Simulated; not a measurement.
## ZnS: single-point calculation

- system: ZnS (F-43m, 2 atoms in the cell)
- method: DFT, HSE06, plane waves, PAW, no spin polarisation (unnamed code)

The structure derives from an entry of the Crystallography Open Database. The geometry comes from this level: r2SCAN.

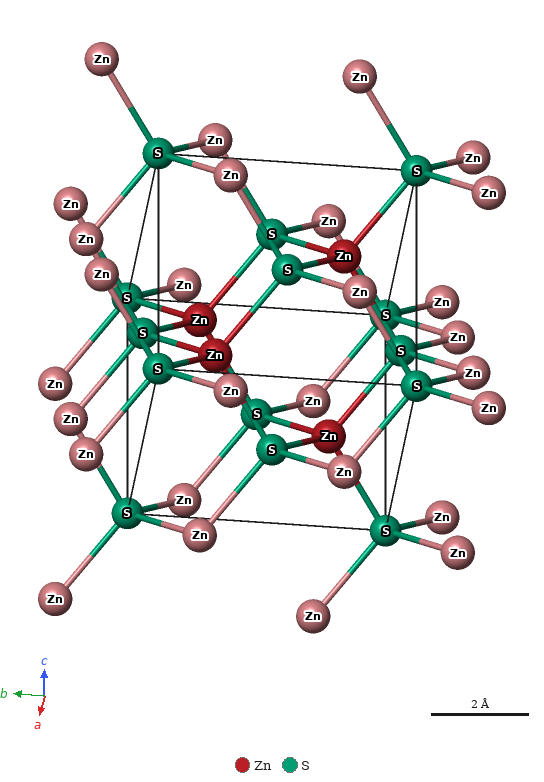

Fig. 1: The structure (ball-and-stick view of the cell 4 times as large as that of the calculation, set on its symmetry axes, seen at an oblique angle; neighbours outside the cell are drawn fainter). Near neighbours in the crystal (not all of them lie inside the picture): Zn has 4 S at 2.33 Å; S has 4 Zn at 2.33 Å.

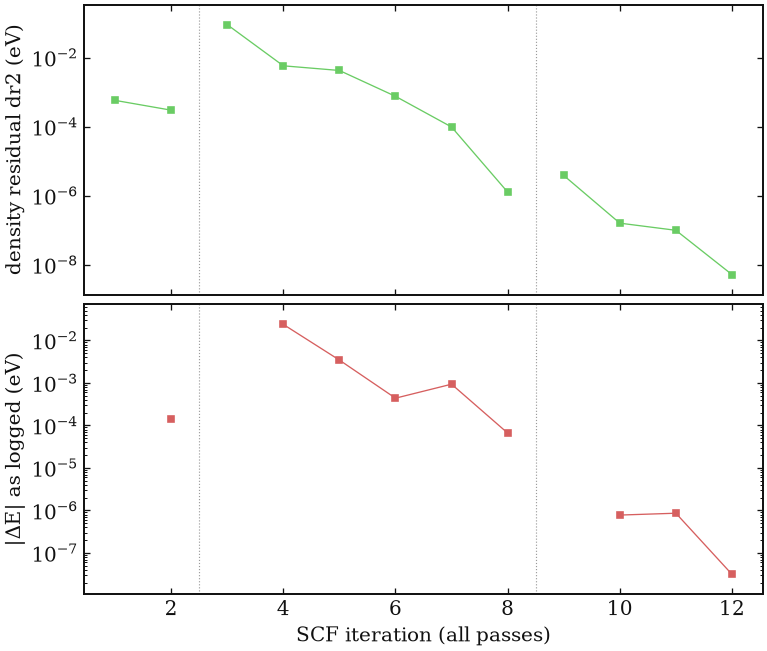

Fig. 2: Convergence of the self-consistent field: density residual dr2 and size of the energy change against the SCF iteration. The run starts with a semilocal functional; after that each stretch between dotted lines is one SCF of the hybrid functional between two exact rebuilds of the exchange operator by the outer loop. Early passes are stopped at a loose threshold. The passes take 2, 6 and 4 iterations.

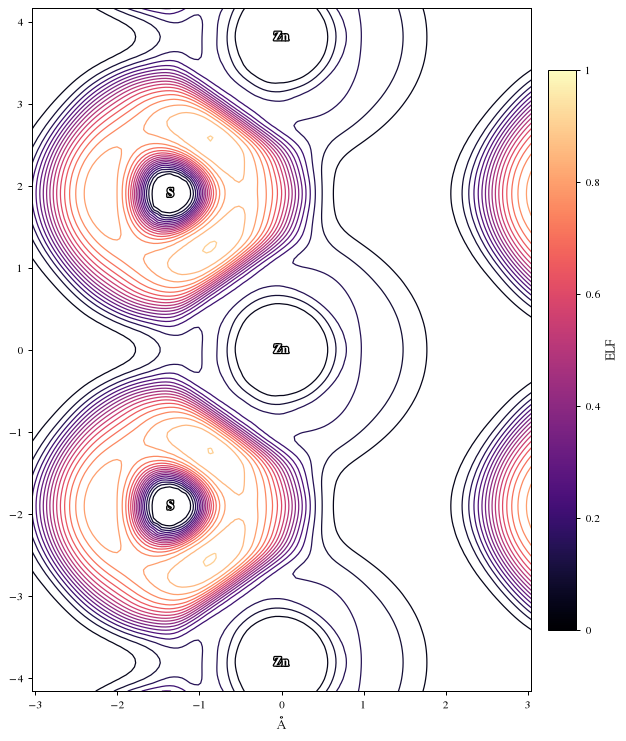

Fig. 3: Electron localisation function on the (110) plane of the conventional cell. Atoms in the plane: Zn and S. Zn–S (2.33 Å): the ELF is about 0.55 at the midpoint. In a PAW calculation such maps are meaningful between the atoms, not at the nuclei.

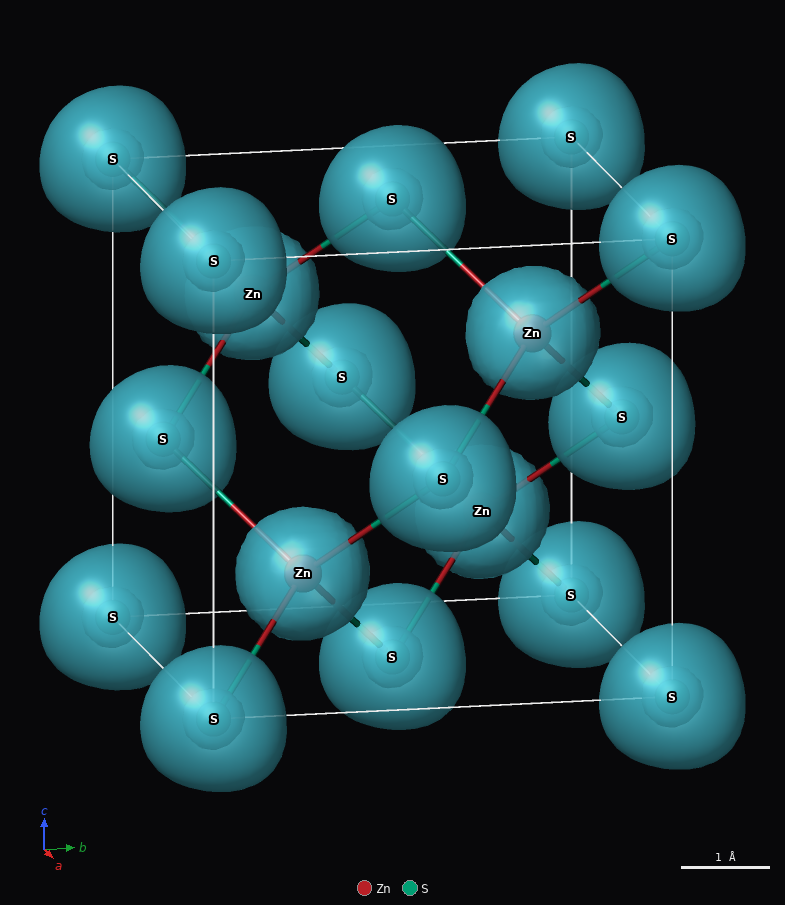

Fig. 4: Isosurface of the valence electron density at 0.8 e/Å³ (cyan), seen slightly off an axis. Sticks mark near contacts. The outline is the cell set on symmetry axes. At this value the density breaks into separate islands; it holds about 60 % of the electrons treated as valence. It is pinched off along the Zn–S (2.33 Å) contacts. On the grid the lowest density along these lines, outside the cores, is 0.47 e/Å³ (Zn–S, 2.33 Å).

The input that produced these results follows, with the program's output.

**Input file**
```yaml
crystal:
  lattice:
    - [0.0, 2.6940955531, 2.6940955531]
    - [2.6940955531, 0.0, 2.6940955531]
    - [2.6940955531, 2.6940955531, 0.0]
  atoms:
    - { symbol: Zn, position: [0.25, 0.25, 0.25] }
    - { symbol: S, position: [0.0, 0.0, 0.0] }
kpoints:
  mp_grid: { grid: [4, 4, 4] }
  band_path:
    path:
      - [0.0, 0.0, 0.0]
      - [-0.5, -0.5, 0.0]
      - [-0.375, -0.375, 0.25]
      - [-0.375, 0.0, 0.375]
      - [0.0, 0.0, 0.5]
      - [-0.5, -0.25, 0.25]
    npoints: 1
hamiltonian:
  xc: hse06
scf:
  occupations: { method: fixed }
  n_extra_bands: 4
output:
  forces: true
  stress: true
  eigenvalues: true
  write_density: true
  write_potential: true
  elf: true
  volumetric_format: npy
```

Run as:
```bash
dft run input.yaml --threads 4 --pin off --max-ram 5529MiB --backend cpu --events-out ev --progress --plain --runs-dir out
```

**Log**
```
Warning: output.stress: scf.convergence.dr2_threshold = 1e-7 eV (the SCF's general default) is looser than the 2e-10 eV advised for a printed stress (1e-10 eV for each atom of the cell: 2). What an SCF threshold leaves in a stress goes as its square root, and in the free energy as the threshold itself, and one threshold admits the most on a small cell: of the crystals measured, under no hybrid functional and no lock of the moments, on runs that ended without the residual-converged pass, on stresses that held no estimate of that error, the worst erred by over 100 MPa in a component at 1e-7 eV an atom and by under 5 at 1e-10. Set scf.convergence.dr2_threshold to 2e-10 eV or tighter. The threshold is an SCF's pass mark: one that does not reach it within its budget of iterations ends unconverged, or closes short of it on a stop that the run arms, and scf.convergence.dr2_threshold's page says what that costs each kind of run
Warning: output.stress: scf.exx.energy_threshold = 1e-6 eV is looser than the 2e-8 eV advised for a stress under a hybrid functional (1e-8 eV for each atom of the cell: 2). Every SCF of the exchange loop can meet its threshold on dr2 while the loop round them stops early: no threshold on dr2 bounds what that leaves in the stress. Set scf.exx.energy_threshold to 2e-8 eV or tighter. The threshold is the loop's pass mark: a loop that does not reach it within its budget of cycles ends unconverged, and scf.exx.energy_threshold's page has the law
scf.n_extra_bands = 4 over 9 filled bands (N_el = 18.0): the run solves 13 bands
Engine: dft, aarch64-unknown-linux-gnu
Pseudopotentials: kind: paw
Pseudopotential: Zn, paw, valence charge 12, recommended cutoff 420 eV (normal), Zn.paw
Pseudopotential: S, paw, valence charge 6, recommended cutoff 420 eV (normal), S.paw
Functional definition: HSE06
  parameter a = 0.25
  parameter omega = 0.11/bohr
  exchange = pbe_x - a*pbe_x_sr(omega) + a*exact_x_sr(omega)
  correlation = pbe_c
davidson cushion auto → on  (no smearing: the cushion is to keep the highest requested band from converging to the state above it; pin scf.eigensolver.cushion to override)
Crystal: 2 atoms, lattice volume = 39.108 Å³
Basis set: ecut = 420 eV, 749 PW (Γ), exchange–correlation on 54×54×54 points (8 copies of the dense FFT grid, shifted against one another)
Bands: 13, of which v1, the nominal top of the filled ones, is band 9 counted from 1 (8 counted from 0)
Symmetry: 24 space group operations
Space group: F-43m (ITA 216), of the structure as read, at distance tolerance 3.4e-5 Å
k-points: 8 of 64 (time reversal used)
Non-local potential: Zn, projectors of the file, l = 0: 2, l = 1: 2, l = 2: 3, l = 3: 1
Non-local potential: S, projectors of the file, l = 0: 2, l = 1: 2, l = 2: 2
PAW form: soft (Blöchl's): semilocal exchange-correlation on the pseudo side does not see the compensation charge
PAW frozen core: Zn, regenerated for the run's functional, and the local potential with it (the file was generated under x = pbe(κ = 0.804, μ = 0.2195149727645171), c = pbe(β = 0.06672455060314922))
PAW frozen core: S, regenerated for the run's functional, and the local potential with it (the file was generated under x = pbe(κ = 0.804, μ = 0.2195149727645171), c = pbe(β = 0.06672455060314922))
PAW one-centre angular grid: Zn, 590 points (default); XC on 64 Gauss nodes
PAW one-centre angular grid: S, 110 points (default); XC on 64 Gauss nodes
Initial density: superposition of atomic densities (neutral atoms: chi_scale 0, normalization atom), corrected by the library's trained network
Initial wavefunctions: pseudopotential atomic-orbital guess
Functional: x = pbe(κ = 0.804, μ = 0.2195149727645171), c = pbe(β = 0.06672455060314922), warm-up for x = pbe(κ = 0.804, μ = 0.2195149727645171) + 0.25 (exact − pbe) at short range (hse, ω = 0.20786987370883472 Å⁻¹), c = pbe(β = 0.06672455060314922); HSE06 as pw.x's `hse` composes it (authors' and Libxc's form: `xc: wpbeh`)
SCF iter   1: F=—  HF=-4222.678605 eV  |F-HF|=—  |Δ(HF+E_count)|=         —  Δρ=1.65e-3  dr2=5.75e-4  ethr=1.77e-3  ⟨swp⟩=8.6  Hψ=579  notcnv=0
preconditioner: auto → none  [insulator: Δε(μ)=2.147 eV  Ē_g=12.243 eV  n_scr=14 (ndim 8)  ℏωp=25.2 eV  f_vac=0.026]
SCF iter   2: F=-4222.678350 eV  HF=-4222.678747 eV  |F-HF|=3.97e-4  |Δ(HF+E_count)|=   1.42e-4  Δρ=1.13e-3  dr2=2.99e-4  ethr=3.19e-6  ⟨swp⟩=4.1  Hψ=416  notcnv=0
SCF 1 stopped early in 2 iterations: F = -4222.678350 eV  dr2 = 2.99e-4
  greatest PAW one-centre occupation: 0.983 electrons in one spin orbital (limit 2), on the Zn atom at site 0 (counted from 0), in its partial waves of l = 2
Initial density: handed on by an earlier stage of this run
Initial wavefunctions: those handed on with the density
Functional: x = pbe(κ = 0.804, μ = 0.2195149727645171) + 0.25 (exact − pbe) at short range (hse, ω = 0.20786987370883472 Å⁻¹), c = pbe(β = 0.06672455060314922); HSE06 as pw.x's `hse` composes it (authors' and Libxc's form: `xc: wpbeh`)
Exchange kernel: α = 0.2500, screened, ω = 0.2079 Å⁻¹, Wigner–Seitz truncation, v(0) = 1019.0944 eV·Å³, q-mesh 4×4×4, nearest image of the exchange supercell L = 15.24 Å, pair-density grid 15×15×15, without the augmentation charges, whose exchange is taken in its separable form by FFT convolution over the k-point mesh (sized by the pseudopotential files, 24×24×24 at the most), smooth part of the exact exchange by density-matrix convolution
Frozen-core exchange: fock
SCF iter   1: F=—  HF=-4223.382710 eV  |F-HF|=—  |Δ(HF+E_count)|=         —  Δρ=2.10e-2  dr2=8.96e-2  ethr=1.66e-5  ⟨swp⟩=5.8  Hψ=513  notcnv=0
preconditioner: auto → none  [insulator: Δε(μ)=3.372 eV  Ē_g=14.851 eV  n_scr=14 (ndim 8)  ℏωp=25.2 eV  f_vac=0.026]
SCF iter   2: F=—  HF=-4223.358876 eV  |F-HF|=—  |Δ(HF+E_count)|=   2.38e-2  Δρ=3.15e-3  dr2=5.76e-3  ethr=1.66e-5  ⟨swp⟩=4.0  Hψ=437  notcnv=0
SCF iter   3: F=—  HF=-4223.362331 eV  |F-HF|=—  |Δ(HF+E_count)|=   3.45e-3  Δρ=4.71e-3  dr2=4.22e-3  ethr=1.66e-5  ⟨swp⟩=4.0  Hψ=375  notcnv=0
SCF iter   4: F=—  HF=-4223.361893 eV  |F-HF|=—  |Δ(HF+E_count)|=   4.38e-4  Δρ=2.05e-3  dr2=7.54e-4  ethr=1.66e-5  ⟨swp⟩=2.0  Hψ=240  notcnv=0
SCF iter   5: F=—  HF=-4223.362827 eV  |F-HF|=—  |Δ(HF+E_count)|=   9.34e-4  Δρ=6.90e-4  dr2=9.74e-5  ethr=3.76e-6  ⟨swp⟩=2.0  Hψ=240  notcnv=0
iter 6 solved again at ethr=5.31e-9 eV; its pass at ethr=4.98e-7 eV (dr2=9.56e-7 eV) is discarded
SCF iter   6: F=-4223.362760 eV  HF=-4223.362761 eV  |F-HF|=2.75e-7  |Δ(HF+E_count)|=   6.63e-5  Δρ=4.65e-5  dr2=1.27e-6  ethr=5.31e-9  ⟨swp⟩=3.1  Hψ=603  notcnv=0
SCF 2 stopped early in 6 iterations: F = -4223.362760 eV  dr2 = 1.27e-6
  greatest PAW one-centre occupation: 0.986 electrons in one spin orbital (limit 2), on the Zn atom at site 0 (counted from 0), in its partial waves of l = 2
hybrid outer 1: dexx = +1.029e-2 eV, tail = 4.12e-5 eV
Exchange kernel: α = 0.2500, screened, ω = 0.2079 Å⁻¹, Wigner–Seitz truncation, v(0) = 1019.0944 eV·Å³, q-mesh 4×4×4, nearest image of the exchange supercell L = 15.24 Å, pair-density grid 15×15×15, without the augmentation charges, whose exchange is taken in its separable form by FFT convolution over the k-point mesh (sized by the pseudopotential files, 24×24×24 at the most), smooth part of the exact exchange by density-matrix convolution
Frozen-core exchange: fock
SCF iter   1: F=—  HF=-4223.362180 eV  |F-HF|=—  |Δ(HF+E_count)|=         —  Δρ=1.20e-4  dr2=3.85e-6  ethr=1.15e-6  ⟨swp⟩=2.1  Hψ=241  notcnv=0
preconditioner: auto → none  [insulator: Δε(μ)=3.394 eV  Ē_g=14.585 eV  n_scr=14 (ndim 8)  ℏωp=25.2 eV  f_vac=0.028]
SCF iter   2: F=—  HF=-4223.362179 eV  |F-HF|=—  |Δ(HF+E_count)|=   7.80e-7  Δρ=2.18e-5  dr2=1.60e-7  ethr=1.92e-8  ⟨swp⟩=3.8  Hψ=350  notcnv=0
SCF iter   3: F=—  HF=-4223.362180 eV  |F-HF|=—  |Δ(HF+E_count)|=   8.62e-7  Δρ=2.12e-5  dr2=9.93e-8  ethr=3.07e-10  ⟨swp⟩=4.0  Hψ=413  notcnv=0
SCF iter   4: F=-4223.362180 eV  HF=-4223.362180 eV  |F-HF|=1.29e-9  |Δ(HF+E_count)|=   3.15e-8  Δρ=2.68e-6  dr2=5.19e-9  ethr=3.07e-10  ⟨swp⟩=3.0  Hψ=283  notcnv=0
SCF 3 converged in 4 iterations: F = -4223.362180 eV  dr2 = 5.19e-9
  Residual-converged pass: ⟨swp⟩=3.0  Hψ=250  notcnv=0  max |occ|·‖R‖ = 2.3e-6 eV (tolerance 2.4e-6 eV)  dr2=5.10e-9  dr2_onsite=4.02e-10  max |Δocc| = 0.0e0
hybrid outer 2: dexx = +8.537e-7 eV, tail = 2.41e-8 eV, Δε = 4.26e-3 eV (about 1.29e-4 eV left of the loop's levels)
NSCF: frozen V_eff on 6 k-points
hybrid SCF converged: 2 outer / 10 inner (+2 warm-up), last move |dexx| = 8.54e-7 eV, tail = 2.41e-8 eV
Stability not checked: this state was not tested for a lower state beside it, because the functional holds exact exchange (a hybrid, or Hartree-Fock), whose exchange loop this test does not read (fock_operator; see scf.lower_state_search)
Free energy (F): -4223.362180 eV
Frozen-core exchange: fock
Harris-Foulkes:  -4223.362180 eV  (|F-HF|=1.29e-9)
Internal energy: -4223.362180 eV  (E = F + TS)
E sigma→0 (E₀):  -4223.362180 eV
Fermi energy:    5.175159 eV
--- Per-component energies (eV) ---
  E_band       = -25.395813
  E_kinetic    = 238.265106
  E_local      = -2045.638350  (includes V_loc(G=0)·N_el)
  E_nonlocal   = 647.271613
  E_hartree    = 860.605697
  E_xc         = -186.798186
  E_vxc        = -111.941384  (∫ρ·V_xc dr)
  E_exx        = -53.259183  (= α·E_x^exact, valence–valence)
  E_paw        = -2427.299127  (= ΣΔE_a)
  E_vpaw       = -368.046050  (= ΣTr[D̂ρ^β])
  E_aug_tail   = -0.000374  (compensation charges beyond the density's cutoff)
  E_ewald      = -1257.056695
  E_core_change = 0.547318  (= ΣΔE_core)
  E_smearing   = -0.000000  (= −TS)
  E_closure    = 0.000001  (closes the sum)
  Σ components = -4223.362180   (vs F -4223.362180, Δ=-9.09e-13)
--- Forces (eV/Å), atoms counted from 1 ---
  atom   1  Zn    -0.00000000     0.00000000    -0.00000000
  atom   2  S      0.00000000    -0.00000000    -0.00000000
  max |Σ_I F_I| component: 5.55e-17 eV/Å
--- Stress (GPa, compression-positive) ---
        1.908063       0.000000      -0.000000
        0.000000       1.908063       0.000000
       -0.000000       0.000000       1.908063
  P = ⅓ Tr σ = 1.9081 GPa (19.081 kbar)
--- Band table (eV; the first three rows and the last of 8) ---
  k-point 0: bands = ["-9.1876", "-2.7653", "-2.7653", "-2.7653", "-2.3158", "-2.3158", "5.1752", "5.1752", "5.1752", "8.5697", "12.8580", "12.8580", "12.8580"]
  k-point 1: bands = ["-8.7273", "-2.7022", "-2.7022", "-2.6454", "-2.3151", "-2.3151", "2.1043", "4.6772", "4.6772", "9.9580", "13.4429", "13.5109", "13.5109"]
  k-point 2: bands = ["-8.1823", "-2.6567", "-2.6567", "-2.2913", "-2.2913", "-2.0758", "-0.4694", "4.2521", "4.2521", "9.7599", "13.3492", "13.3492", "15.4201"]
  k-point 7: bands = ["-7.8447", "-2.5945", "-2.5247", "-2.3611", "-2.3319", "-1.8634", "0.3157", "2.1707", "2.2842", "11.9550", "12.7685", "14.4224", "14.5780"]
```

**File rho_z.tsv**
```
# z_ang	rho[e/angstrom^3]
# format = dft-planar-average/11
# lattice	0.000000000	2.694095553	2.694095553
# lattice	2.694095553	0.000000000	2.694095553
# lattice	2.694095553	2.694095553	0.000000000
# sites	2
# site	30	1.347047777	1.347047777	1.347047777
# site	16	0.000000000	0.000000000	0.000000000
0.000000	3.945692e-1
0.141112	4.414452e-1
0.282224	5.108467e-1
0.423336	6.293342e-1
0.564448	8.361213e-1
0.705560	1.127314e0
0.846673	1.381034e0
0.987785	1.411635e0
1.128897	1.167775e0
1.270009	8.001671e-1
1.411121	4.892431e-1
1.552233	2.967491e-1
1.693345	1.937693e-1
1.834457	1.390339e-1
1.975569	1.095600e-1
2.116681	9.650123e-2
2.257793	9.540716e-2
2.398906	1.035611e-1
2.540018	1.199303e-1
2.681130	1.443184e-1
2.822242	1.762438e-1
2.963354	2.134264e-1
3.104466	2.516487e-1
3.245578	2.859727e-1
3.386690	3.136164e-1
3.527802	3.365933e-1
3.668914	3.612120e-1
```

**File v_z.tsv**
```
# z_ang	v_es[eV]	v_tot[eV]
# format = dft-planar-average/11
# xc	hse06
# density_cutoff_ev	1680
# datasets	Zn=:simpson_from_first_knot:soft:fock:shift=0	S=:simpson_from_first_knot:soft:fock:shift=0
# lattice	0.000000000	2.694095553	2.694095553
# lattice	2.694095553	0.000000000	2.694095553
# lattice	2.694095553	2.694095553	0.000000000
# sites	2
# site	30	1.347047777	1.347047777	1.347047777
# site	16	0.000000000	0.000000000	0.000000000
0.000000	-2.368388e-1	-9.669126e0
0.141112	-1.304117e0	-1.099794e1
0.282224	-2.183950e0	-1.209792e1
0.423336	-2.706193e0	-1.276272e1
0.564448	-2.725248e0	-1.284803e1
0.705560	-2.201994e0	-1.230485e1
0.846673	-1.300423e0	-1.126246e1
0.987785	-2.759628e-1	-9.950628e0
1.128897	7.262197e-1	-8.521950e0
1.270009	1.752084e0	-6.953604e0
1.411121	2.881835e0	-5.174653e0
1.552233	4.109369e0	-3.237087e0
1.693345	5.400987e0	-1.242963e0
1.834457	6.705186e0	6.360803e-1
1.975569	7.889788e0	2.090415e0
2.116681	8.755263e0	2.988529e0
2.257793	9.210157e0	3.472784e0
2.398906	9.377868e0	3.626200e0
2.540018	9.323373e0	3.391845e0
2.681130	8.971555e0	2.751693e0
2.822242	8.212016e0	1.633770e0
2.963354	6.998161e0	4.292704e-3
3.104466	5.495188e0	-1.919232e0
3.245578	3.996077e0	-3.837634e0
3.386690	2.750169e0	-5.523718e0
3.527802	1.778629e0	-6.946520e0
3.668914	8.310527e-1	-8.292893e0
```

**Key numbers**

- outcome: converged
- space group (tolerance 0.01 Å): F-43m (216)
- electrons treated: 18
- free energy: −4223.3622 eV
- Fermi energy: 5.175 eV
- gap on the k-point mesh: 3.39 eV
- pressure: 1.91 GPa
- largest force (length of the vector): under 0.001 eV/Å
- hardware: 4 threads of Arm Neoverse V2, 128 GiB of memory available, shared host
- wall time: 7 s (CPU time 23 s)
- peak memory: 0.54 GiB

**Notes**

Warnings of the run: the exchange loop's threshold is looser than advised for the stress; the SCF threshold is looser than advised for the printed stress.
